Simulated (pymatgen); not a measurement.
# Which substance is it?

The powder pattern below belongs to one of these crystals of the face-centred cubic type: Au (a = 4.08 Å), Pb (a = 4.95 Å), Cu (a = 3.62 Å) or Pd (a = 3.89 Å). It was simulated for Cu Kα radiation (1.5418 Å). Which one?

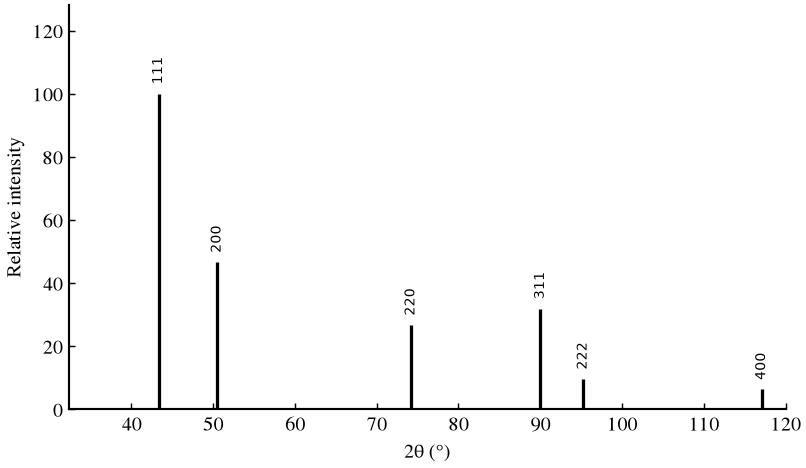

**Answer.** (311) stands at 2θ = 90.03°, so d = 1.5418 / (2 sin 45.015°) = 1.090 Å and a = d√11 = 3.61 Å. That is Cu.

Cost of the run (pymatgen, X-ray powder pattern, Cu): 2.9 s of wall time on 1 thread of Arm Neoverse N1, shared host.
